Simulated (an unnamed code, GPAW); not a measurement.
# Polarisability and absorbance of two-dimensional PbSeS (model structure)

A sheet has no bulk dielectric constant, so the results for PbSeS (model structure) are given per area. The cell was made here by substitution or stacking, whether or not such a phase is known. The cell is first relaxed with the unnamed code.

Calculated with GPAW 26.7.0; DFT, RPBE, plane-wave PAW (GPAW data sets), scalar-relativistic, RPA, optical limit.

### Step 1. The structure

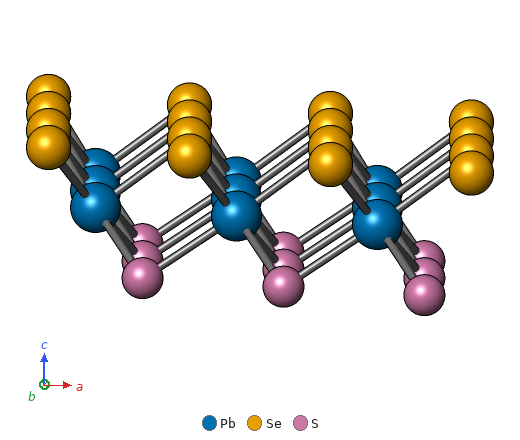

Start, viewed nearly edge on; lead blue, selenium orange, sulfur pink. 3×3×1 cells are drawn. Bonds to atoms that aren't drawn are left out. Some periodic images of atoms are drawn too.

The cell holds 3 atoms: 1 Pb, 1 Se and 1 S. Its edges and angles: a = 3.825 Å, b = 3.825 Å, c = 29.976 Å, α = 90.0°, β = 90.0°, γ = 120.0°. All Sn replaced by Pb in a single layer of SnSeS. Vacuum lies along c. The height across the vacuum is the one that the program set for its solve, not the one typed.

### Step 2. Relaxation

Spectra hang on bond lengths, so the cell is first brought to its minimum.

This step: DFT, RPBE, plane-wave PAW, default files, scalar-relativistic, relaxation (unnamed code).

input.yaml

```yaml
crystal:
  lattice:
    - [3.8252831424, 5.8e-09, 0.0]
    - [-1.9126415762, 3.3127923751, 0.0]
    - [0.0, 0.0, 19.0352208]
  atoms:
    - { symbol: Pb, position: [0.3333333333, 0.6666666667, 0.49609936] }
    - { symbol: Se, position: [0.0, 0.0, 0.58110632] }
    - { symbol: S, position: [0.6666666667, 0.3333333333, 0.41889368] }
  periodic: [true, true, false]
kpoints:
  mp_grid: { grid: [7, 7, 1] }
scf:
  occupations: { method: fermi_dirac, width: 0.05 }
hamiltonian:
  xc: rpbe
output:
  forces: true
  stress: true
relax:
  f_tol: 0.02
  max_steps: 50
  cell: {}
```

The run is started by

```console
$ dft run input.yaml --threads 1 --pin off --max-ram 4096MiB --backend cpu --events-out ev --progress --plain --runs-dir out
```

Numbers of over 12 decimals in the logs are rounded to 6 here.

Log:

```text
Warning: crystal.periodic: the lattice vector that does not repeat stood 0.000° off the slab's normal, 19.035 Å along it as the deck builds it. The run solves the slab on a vector along the normal, 29.976 Å long, with every atom where it was (on the deck's vector they left 15.95 Å outside them, and the widest stretch free of ions among them is 1.62 Å). A fractional position that the run reports is one of the run's ce [...]
crystal.periodic: the lattice vector that does not repeat stood 0.000° off the slab's normal, 19.035 Å along it as the deck builds it. The run solves the slab on a vector along the normal, 29.976 Å long, with every atom where it was (on the deck's vector they left 15.95 Å outside them, and the widest stretch free of ions among them is 1.62 Å). A fractional position that the run reports is one of the run's cell, which [...]
Engine: dft, aarch64-unknown-linux-gnu
Pseudopotentials: kind: paw
Pseudopotential: Pb, paw, valence charge 14, recommended cutoff 420 eV (normal), Pb.paw
Pseudopotential: Se, paw, valence charge 16, recommended cutoff 420 eV (normal), Se.paw
Pseudopotential: S, paw, valence charge 6, recommended cutoff 420 eV (normal), S.paw
Functional definition: RPBE
  parameter kappa = 0.804
  parameter beta = 0.066725
  exchange = rpbe_x(kappa = kappa, mu = beta*pi^2/3)
  correlation = pbe_c(beta = beta)
Crystal: 3 atoms, lattice volume = 379.861 Å³
Basis set: ecut = 420 eV, 7421 PW (Γ), exchange–correlation on 54×54×432 points (8 copies of the dense FFT grid, shifted against one another)
Bands: 22, of which v1, the nominal top of the filled ones, is band 18 counted from 1 (17 counted from 0)
Symmetry: 6 space group operations
Space group: P3m1 (ITA 156), of the structure as read, at distance tolerance 7.2e-5 Å
k-points: 8 of 49 (time reversal used)
Non-local potential: Pb, projectors of the file, l = 0: 2, l = 1: 2, l = 2: 2, l = 3: 2
Non-local potential: Se, projectors of the file, l = 0: 2, l = 1: 2, l = 2: 3, l = 3: 1
Non-local potential: S, projectors of the file, l = 0: 2, l = 1: 2, l = 2: 2
PAW form: soft (Blöchl's): semilocal exchange-correlation on the pseudo side does not see the compensation charge
PAW frozen core: Pb, regenerated for the run's functional, and the local potential with it (the file was generated under x = pbe(κ = 0.804, μ = 0.219515), c = pbe(β = 0.066725))
PAW frozen core: Se, regenerated for the run's functional, and the local potential with it (the file was generated under x = pbe(κ = 0.804, μ = 0.219515), c = pbe(β = 0.066725))
PAW frozen core: S, regenerated for the run's functional, and the local potential with it (the file was generated under x = pbe(κ = 0.804, μ = 0.219515), c = pbe(β = 0.066725))
PAW one-centre angular grid: Pb, 590 points (default); XC on 64 Gauss nodes
PAW one-centre angular grid: Se, 590 points (default); XC on 64 Gauss nodes
PAW one-centre angular grid: S, 110 points (default); XC on 64 Gauss nodes
Initial density: superposition of atomic densities (neutral atoms: chi_scale 0, normalization atom), corrected by the library's trained network
Initial wavefunctions: pseudopotential atomic-orbital guess
Functional: x = rpbe, c = pbe(β = 0.066725)
SCF iter   1: F=—  HF=-18302.153148 eV  |F-HF|=—  |Δ(HF+E_count)|=         —  Δρ=2.18e-3  dr2=1.13e-1  ethr=1.77e-3  ⟨swp⟩=14.1  Hψ=1420  notcnv=0
preconditioner: auto → none  [insulator: Δε(μ)=0.616 eV  Ē_g=13.809 eV  σ=0.050 eV  W_gap=1.00  n_scr=16 (ndim 8)  ℏωp=9.7 eV  f_vac=0.774  D(μ)=0.02/eV (n_scr^D=0)  ε∞_Penn≈1.5]
SCF iter   2: F=—  HF=-18302.329003 eV  |F-HF|=—  |Δ(HF+E_count)|=   1.76e-1  Δρ=6.77e-3  dr2=2.14e0  ethr=3.14e-4  ⟨swp⟩=5.4  Hψ=471  notcnv=0  recentre
preconditioner: auto → LDOS  [insulator: Δε(μ)=0.131 eV  Ē_g=13.872 eV  σ=0.050 eV  W_gap=0.55  n_scr=16 (ndim 8)  ℏωp=9.7 eV  f_vac=0.773  D(μ)=1.07/eV (n_scr^D=6)  ε∞_Penn≈1.5  β→1.0]
SCF iter   3: F=—  HF=-18302.145672 eV  |F-HF|=—  |Δ(HF+E_count)|=   1.83e-1  Δρ=1.23e-3  dr2=2.17e-2  ethr=3.14e-4  ⟨swp⟩=5.1  Hψ=487  notcnv=0
SCF iter   4: F=—  HF=-18302.145735 eV  |F-HF|=—  |Δ(HF+E_count)|=   6.33e-5  Δρ=3.69e-4  dr2=1.46e-3  ethr=6.04e-5  ⟨swp⟩=2.5  Hψ=321  notcnv=0
SCF iter   5: F=—  HF=-18302.145520 eV  |F-HF|=—  |Δ(HF+E_count)|=   2.15e-4  Δρ=1.26e-4  dr2=6.70e-5  ethr=4.05e-6  ⟨swp⟩=3.0  Hψ=302  notcnv=0
SCF iter   6: F=—  HF=-18302.145493 eV  |F-HF|=—  |Δ(HF+E_count)|=   2.72e-5  Δρ=6.89e-5  dr2=5.23e-5  ethr=1.86e-7  ⟨swp⟩=3.0  Hψ=382  notcnv=0
SCF iter   7: F=—  HF=-18302.145475 eV  |F-HF|=—  |Δ(HF+E_count)|=   1.78e-5  Δρ=1.04e-5  dr2=3.70e-7  ethr=1.45e-7  ⟨swp⟩=3.4  Hψ=394  notcnv=0
SCF iter   8: F=—  HF=-18302.145475 eV  |F-HF|=—  |Δ(HF+E_count)|=   3.02e-7  Δρ=7.08e-6  dr2=2.13e-7  ethr=2.78e-10  ⟨swp⟩=8.4  Hψ=977  notcnv=0
SCF iter   9: F=-18302.145475 eV  HF=-18302.145475 eV  |F-HF|=4.05e-8  |Δ(HF+E_count)|=   1.24e-7  Δρ=2.85e-6  dr2=3.20e-8  ethr=2.78e-10  ⟨swp⟩=4.5  Hψ=780  notcnv=0
SCF 1 converged in 9 iterations: F = -18302.145475 eV  dr2 = 3.20e-8
  greatest PAW one-centre occupation: 1.000 electrons in one spin orbital (limit 2), on the Se atom at site 1 (counted from 0), in its partial waves of l = 2
relax step   1: F+E_penalty+E_count = -18302.14547516 eV  Δ(F+E_penalty+E_count) = +0.000e0 eV  max|allowed force component| = 1.097e0 eV/Å  Δτ_max = 0.0000 Å  P = +4.705 N/m  Ω = 379.861 Å³  fix = [c, alpha, beta]  reactions: c +0.000 N/m  (9 SCF iters, dr2 threshold 1.00e-7 eV, accepted)
Crystal: 3 atoms, lattice volume = 390.086 Å³
Basis set: ecut = 420 eV, 7709 PW (Γ), exchange–correlation on 54×54×432 points (8 copies of the dense FFT grid, shifted against one another)
Initial density: handed on by an earlier stage of this run
Initial wavefunctions: those handed on with the density
iter 1 solved again at ethr=1.78e-4 eV; its pass at ethr=3.10e-3 eV (dr2=6.42e-2 eV) is discarded
SCF iter   1: F=—  HF=-18302.285056 eV  |F-HF|=—  |Δ(HF+E_count)|=         —  Δρ=3.88e-3  dr2=6.30e-2  ethr=1.78e-4  ⟨swp⟩=2.5  Hψ=1396  notcnv=0
preconditioner: auto → LDOS  [metal: Δε(μ)=0.109 eV  Ē_g=13.151 eV  σ=0.050 eV  W_gap=0.47  n_scr=16 (ndim 8)  ℏωp=9.6 eV  f_vac=0.761  D(μ)=2.19/eV (n_scr^D=8)  β→1.0]
SCF iter   2: F=—  HF=-18302.273481 eV  |F-HF|=—  |Δ(HF+E_count)|=   1.16e-2  Δρ=1.39e-3  dr2=7.35e-3  ethr=1.75e-4  ⟨swp⟩=3.9  Hψ=395  notcnv=0
SCF iter   3: F=—  HF=-18302.274290 eV  |F-HF|=—  |Δ(HF+E_count)|=   8.09e-4  Δρ=5.00e-4  dr2=3.20e-3  ethr=2.04e-5  ⟨swp⟩=2.8  Hψ=375  notcnv=0
SCF iter   4: F=—  HF=-18302.273985 eV  |F-HF|=—  |Δ(HF+E_count)|=   3.05e-4  Δρ=1.81e-4  dr2=3.71e-4  ethr=8.88e-6  ⟨swp⟩=2.9  Hψ=325  notcnv=0
SCF iter   5: F=—  HF=-18302.273970 eV  |F-HF|=—  |Δ(HF+E_count)|=   1.54e-5  Δρ=6.66e-5  dr2=5.35e-5  ethr=1.03e-6  ⟨swp⟩=2.9  Hψ=291  notcnv=0
SCF iter   6: F=—  HF=-18302.274015 eV  |F-HF|=—  |Δ(HF+E_count)|=   4.50e-5  Δρ=1.32e-5  dr2=2.71e-6  ethr=1.49e-7  ⟨swp⟩=3.1  Hψ=330  notcnv=0
SCF iter   7: F=-18302.274015 eV  HF=-18302.274015 eV  |F-HF|=2.96e-7  |Δ(HF+E_count)|=   2.40e-8  Δρ=3.86e-6  dr2=5.61e-8  ethr=8.33e-10  ⟨swp⟩=4.9  Hψ=979  notcnv=0
SCF 2 converged in 7 iterations: F = -18302.274015 eV  dr2 = 5.61e-8
relax step   2: F+E_penalty+E_count = -18302.27401504 eV  Δ(F+E_penalty+E_count) = -1.285e-1 eV  max|allowed force component| = 5.182e-1 eV/Å  Δτ_max = 0.1938 Å  P = +0.833 N/m  Ω = 390.086 Å³  energy of the carried Pulay correction = -1.726e-4 eV  fix = [c, alpha, beta]  reactions: c +0.000 N/m  (7 SCF iters, dr2 threshold 3.00e-7 eV, accepted)
Crystal: 3 atoms, lattice volume = 405.887 Å³
Basis set: ecut = 420 eV, 7997 PW (Γ), exchange–correlation on 54×54×432 points (8 copies of the dense FFT grid, shifted against one another)
iter 1 solved again at ethr=1.10e-4 eV; its pass at ethr=3.10e-3 eV (dr2=3.97e-2 eV) is discarded
SCF iter   1: F=—  HF=-18302.352741 eV  |F-HF|=—  |Δ(HF+E_count)|=         —  Δρ=1.98e-3  dr2=4.03e-2  ethr=1.10e-4  ⟨swp⟩=2.1  Hψ=1369  notcnv=0
preconditioner: auto → LDOS  [insulator: Δε(μ)=0.274 eV  Ē_g=13.253 eV  σ=0.050 eV  W_gap=0.88  n_scr=16 (ndim 8)  ℏωp=9.4 eV  f_vac=0.769  D(μ)=0.47/eV (n_scr^D=4)  ε∞_Penn≈1.5  β→1.0]
SCF iter   2: F=—  HF=-18302.348109 eV  |F-HF|=—  |Δ(HF+E_count)|=   4.63e-3  Δρ=9.27e-4  dr2=1.54e-2  ethr=1.10e-4  ⟨swp⟩=3.5  Hψ=372  notcnv=0
SCF iter   3: F=—  HF=-18302.346267 eV  |F-HF|=—  |Δ(HF+E_count)|=   1.84e-3  Δρ=2.59e-4  dr2=1.87e-3  ethr=4.29e-5  ⟨swp⟩=3.1  Hψ=343  notcnv=0
SCF iter   4: F=—  HF=-18302.346145 eV  |F-HF|=—  |Δ(HF+E_count)|=   1.23e-4  Δρ=8.01e-5  dr2=4.88e-5  ethr=5.21e-6  ⟨swp⟩=2.5  Hψ=249  notcnv=0
SCF iter   5: F=—  HF=-18302.346197 eV  |F-HF|=—  |Δ(HF+E_count)|=   5.25e-5  Δρ=2.03e-5  dr2=2.89e-6  ethr=1.36e-7  ⟨swp⟩=3.2  Hψ=409  notcnv=0
SCF iter   6: F=-18302.346199 eV  HF=-18302.346199 eV  |F-HF|=2.78e-7  |Δ(HF+E_count)|=   1.65e-6  Δρ=6.46e-6  dr2=2.02e-7  ethr=8.33e-10  ⟨swp⟩=7.2  Hψ=890  notcnv=0
SCF 3 converged in 6 iterations: F = -18302.346199 eV  dr2 = 2.02e-7
relax step   3: F+E_penalty+E_count = -18302.34619908 eV  Δ(F+E_penalty+E_count) = -7.218e-2 eV  max|allowed force component| = 2.101e-1 eV/Å  Δτ_max = 0.0951 Å  P = +0.311 N/m  Ω = 405.887 Å³  energy of the carried Pulay correction = -4.305e-4 eV  fix = [c, alpha, beta]  reactions: c +0.000 N/m  (6 SCF iters, dr2 threshold 3.00e-7 eV, accepted)
[...]
relax step   4: F+E_penalty+E_count = -18302.35298149 eV  Δ(F+E_penalty+E_count) = -6.782e-3 eV  max|allowed force component| = 6.134e-2 eV/Å  Δτ_max = 0.0414 Å  P = +0.091 N/m  Ω = 412.653 Å³  energy of the carried Pulay correction = -5.378e-4 eV  fix = [c, alpha, beta]  reactions: c +0.000 N/m  (5 SCF iters, dr2 threshold 3.00e-7 eV, accepted)
[...]
relax step   5: F+E_penalty+E_count = -18302.35335405 eV  Δ(F+E_penalty+E_count) = -3.726e-4 eV  max|allowed force component| = 1.415e-2 eV/Å  Δτ_max = 0.0066 Å  P = +0.030 N/m  Ω = 412.576 Å³  energy of the carried Pulay correction = -5.366e-4 eV  fix = [c, alpha, beta]  reactions: c +0.000 N/m  (4 SCF iters, dr2 threshold 2.35e-7 eV, accepted)
Initial wavefunctions: pseudopotential atomic-orbital guess (no wavefunctions were taken with the density)
iter 1 solved again at ethr=3.39e-7 eV; its pass at ethr=3.10e-3 eV (dr2=1.22e-4 eV) is discarded
SCF iter   1: F=—  HF=-18302.339516 eV  |F-HF|=—  |Δ(HF+E_count)|=         —  Δρ=2.84e-4  dr2=1.74e-5  ethr=3.39e-7  ⟨swp⟩=5.5  Hψ=1953  notcnv=0
preconditioner: auto → LDOS  [insulator: Δε(μ)=0.382 eV  Ē_g=13.273 eV  σ=0.050 eV  W_gap=0.96  n_scr=16 (ndim 8)  ℏωp=9.3 eV  f_vac=0.770  D(μ)=0.19/eV (n_scr^D=2)  ε∞_Penn≈1.5  β→1.0]
SCF iter   2: F=—  HF=-18302.353770 eV  |F-HF|=—  |Δ(HF+E_count)|=   1.43e-2  Δρ=2.38e-5  dr2=2.38e-5  ethr=4.83e-8  ⟨swp⟩=4.4  Hψ=413  notcnv=0
SCF iter   3: F=—  HF=-18302.353759 eV  |F-HF|=—  |Δ(HF+E_count)|=   1.15e-5  Δρ=1.49e-5  dr2=2.85e-6  ethr=4.83e-8  ⟨swp⟩=2.0  Hψ=221  notcnv=0
SCF iter   4: F=—  HF=-18302.353812 eV  |F-HF|=—  |Δ(HF+E_count)|=   5.31e-5  Δρ=5.27e-6  dr2=6.84e-7  ethr=7.90e-9  ⟨swp⟩=2.9  Hψ=278  notcnv=0
SCF iter   5: F=—  HF=-18302.353812 eV  |F-HF|=—  |Δ(HF+E_count)|=   6.04e-8  Δρ=1.83e-6  dr2=3.52e-8  ethr=1.90e-9  ⟨swp⟩=3.2  Hψ=296  notcnv=0
SCF iter   6: F=—  HF=-18302.353812 eV  |F-HF|=—  |Δ(HF+E_count)|=   5.89e-8  Δρ=5.32e-7  dr2=3.81e-9  ethr=9.77e-11  ⟨swp⟩=2.8  Hψ=283  notcnv=0
SCF iter   7: F=—  HF=-18302.353812 eV  |F-HF|=—  |Δ(HF+E_count)|=  8.29e-10  Δρ=1.88e-7  dr2=4.01e-10  ethr=1.06e-11  ⟨swp⟩=3.4  Hψ=364  notcnv=0
SCF iter   8: F=—  HF=-18302.353812 eV  |F-HF|=—  |Δ(HF+E_count)|=   3.17e-9  Δρ=5.93e-8  dr2=3.22e-11  ethr=1.11e-12  ⟨swp⟩=3.1  Hψ=403  notcnv=0
SCF iter   9: F=-18302.353812 eV  HF=-18302.353812 eV  |F-HF|=8.55e-10  |Δ(HF+E_count)|=  1.56e-10  Δρ=1.69e-8  dr2=1.26e-12  ethr=1.00e-12  ⟨swp⟩=8.8  Hψ=975  notcnv=0
SCF 6 converged in 9 iterations: F = -18302.353812 eV  dr2 = 1.26e-12
relax step   6: F+E_penalty+E_count = -18302.35381169 eV  Δ(F+E_penalty+E_count) = -4.576e-4 eV  max|allowed force component| = 1.406e-2 eV/Å  Δτ_max = 0.0000 Å  P = +0.028 N/m  Ω = 412.576 Å³  fix = [c, alpha, beta]  reactions: c +0.000 N/m  stress off target by 2.76e-2 N/m on what of the cell is left free  SCF on the basis re-selected at this cell (its energy is not comparable with the rows above)  (9 SCF iters)
basis re-selected at this cell: Δ(F+E_penalty+E_count) = -4.576e-4 eV, ΔP = -0.002 N/m vs the last step (what re-selecting the basis moved, of the pressure what is left beyond the Pulay correction that the steps carried, after the strain that the cell walked since its last selection, with what the two solves' SCF thresholds leave and, on support functions, any second-order correction that the steps lacked; it is no m [...]
SCF converged after 9 iterations
Free energy (F): -18302.353812 eV
Harris-Foulkes:  -18302.353812 eV  (|F-HF|=8.55e-10)
Internal energy: -18302.351330 eV  (E = F + TS)
E sigma→0 (E₀):  -18302.352571 eV
Entropy (-TS):   -0.002482 eV (-0.827 meV/atom)
Fermi energy:    -6.076069 eV
--- Per-component energies (eV) ---
  E_band       = -929.246889
  E_kinetic    = 511.203769
  E_local      = -55055.508447  (includes V_loc(G=0)·N_el)
  E_nonlocal   = -216.938800
  E_hartree    = 27136.173969
  E_xc         = -418.433199
  E_vxc        = -312.070933  (∫ρ·V_xc dr)
  E_paw        = -12947.320714  (= ΣΔE_a)
  E_vpaw       = -128.279947  (= ΣTr[D̂ρ^β])
  E_aug_tail   = -0.000515  (compensation charges beyond the density's cutoff)
  E_ewald      = 22688.705699
  E_core_change = -0.233091  (= ΣΔE_core)
  E_smearing   = -0.002482  (= −TS)
  E_closure    = -0.000000  (closes the sum)
  Σ components = -18302.353812   (vs F -18302.353812, Δ=0.00e0)
--- Forces (eV/Å), atoms counted from 1 ---
  atom   1  Pb     0.00000000    -0.00000000     0.01224629
  atom   2  Se     0.00000000    -0.00000000     0.00181028
  atom   3  S      0.00000000     0.00000000    -0.01405619
  max |Σ_I F_I| component: 3.79e-7 eV/Å
--- 2D stress c σ (N/m, compression-positive) ---
        0.027607      -0.000000      -0.000000
        0.000000       0.027607      -0.000000
       -0.000000      -0.000000       0.000000
  P = ½ c Tr σ = 0.0276 N/m
--- Relaxed structure (5 steps of the walk, 5 accepted, 1 SCFs on fresh bases) ---
  F+E_penalty+E_count = -18302.35381169 eV   max|allowed force component| = 1.406e-2 eV/Å   (the final SCF, on the basis selected at the relaxed cell)
  cell:  # Å, volume = 412.5763 Å³
    - [3.986608, 6.030797990454665e-9, 0]
    - [-1.993304, 3.452504, 0]
    - [0, 0, 29.975507]
  atoms:
    - { symbol: Pb, position: [0.333333, 0.666667, 0.314830] }
    - { symbol: Se, position: [7.60370195705516e-19, 1.0386850063358245e-18, 0.371288] }
    - { symbol: S, position: [0.666667, 0.333333, 0.263944] }
```

Run time: 33 s. Hardware: 1 thread of Arm Neoverse V2, shared host; peak memory 0.51 GiB.

With the open boundary the program solves in a cell lengthened to 30.0 Å along the normal; volumes below are of that cell.

Relaxation path:

| step | energy less that of the first step (eV) | largest force component (eV/Å) | volume (Å³) |
| --- | --- | --- | --- |
| 1 | 0.0000 | 1.0974 | 379.86 |
| 2 | -0.1285 | 0.5182 | 390.09 |
| 3 | -0.2007 | 0.2101 | 405.89 |
| 4 | -0.2075 | 0.0613 | 412.65 |
| 5 | -0.2079 | 0.0141 | 412.58 |
| 6* | -0.2083 | 0.0141 | 412.58 |

Relaxation steps marked * repeat the geometry before them on a plane-wave basis chosen anew for their cell, so energy and pressure can jump there.

Forces are held to the 6 operations that the run works with; a distortion that breaks them can't arise in this run.

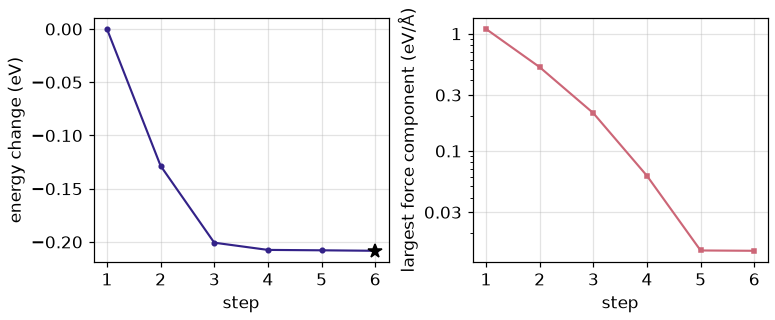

Energy and largest force along the relaxation. Stars mark steps on a basis chosen anew.

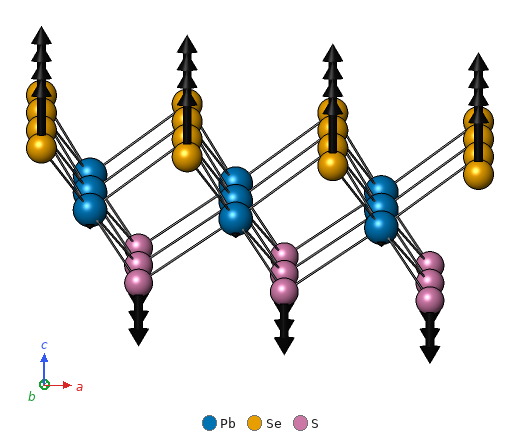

Displacements in the relaxation, exaggerated, measured against the changing cell; the longest in the cell stands for 0.07 Å. Bonds to atoms that aren't drawn are left out. 3×3×1 cells are drawn. Some periodic images of atoms are drawn too.

| cell as run | before | after | change |
| --- | --- | --- | --- |
| a (Å) | 3.825 | 3.987 | +4.2 % |
| b (Å) | 3.825 | 3.987 | +4.2 % |

The atoms that moved most (Å, along periodic axes as changes of fractional coordinates times the final cell, across vacuum about the mean position):

| atom | dx | dy | dz | length |
| --- | --- | --- | --- | --- |
| Se2 | 0.000 | 0.000 | 0.068 | 0.068 |
| S3 | 0.000 | 0.000 | -0.062 | 0.062 |
| Pb1 | 0.000 | 0.000 | -0.006 | 0.006 |

Final coordinates:

```
Pb Se S
1.0
     3.98661    0.00000    0.00000
    -1.99330    3.45250    0.00000
     0.00000    0.00000   29.97551
Pb Se S
1 1 1
Direct
  0.33333 0.66667 0.31483
  0.00000 0.00000 0.37129
  0.66667 0.33333 0.26394
```

The relaxation ends with a largest force component of 0.014 eV/Å.

[end of part 1 of 2]

[Machine, clock and banner lines and Python warnings are left out of the logs.]

[Logs are printed without paths, hosts, clocks, repeated set-up lines and the standing remarks that a program may print on its own settings, such as how far it seeks lower states.]

[Hosts, paths, dates, database ids (printed as entryN), source tags and the programs' standing remarks are cut or masked in the printed files.]
